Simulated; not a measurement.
# Band structure of CaO

CaO in the hexagonal space group P6₃/mmc, a = 3.909 Å and c = 4.683 Å. The bands below were taken from an r²SCAN calculation by the program (a plane-wave cutoff of 500 eV and 9 × 9 × 6 k-points). Dots are the computed points. Zero is the top of the valence band.

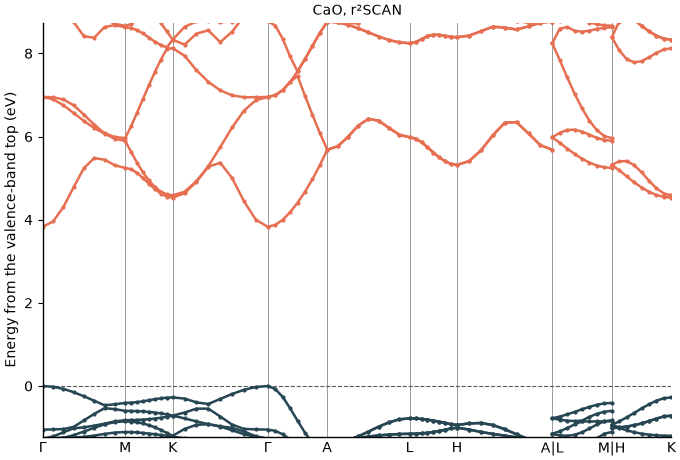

Both band edges lie at Γ on this path. The gap is 3.83 eV and direct on this path, to within 0.01 eV. This is not the usual form of CaO, which has the space group Fm3̄m.

```
point  highest filled (eV)  lowest empty (eV)  difference (eV)
    Γ                 0.00               3.83             3.83
    M                −0.41               5.25             5.65
    K                −0.27               4.53             4.81
    A                −1.39               5.68             7.08
    L                −0.78               5.98             6.76
    H                −0.94               5.32             6.26
```

Some of these levels lie outside the frame of the plot.

Wall times of the underlying runs (r2SCAN, CaO, 4 atoms, k-mesh 9×9×6, cutoff 500 eV), all on 2 threads of Arm Neoverse V2, shared host:

| run | dense mesh | wall time |
| --- | --- | --- |
| SCF | – | 3.8 s |
| SCF, dense-mesh levels and bands, from a saved state | 15×15×12 | 12 s |
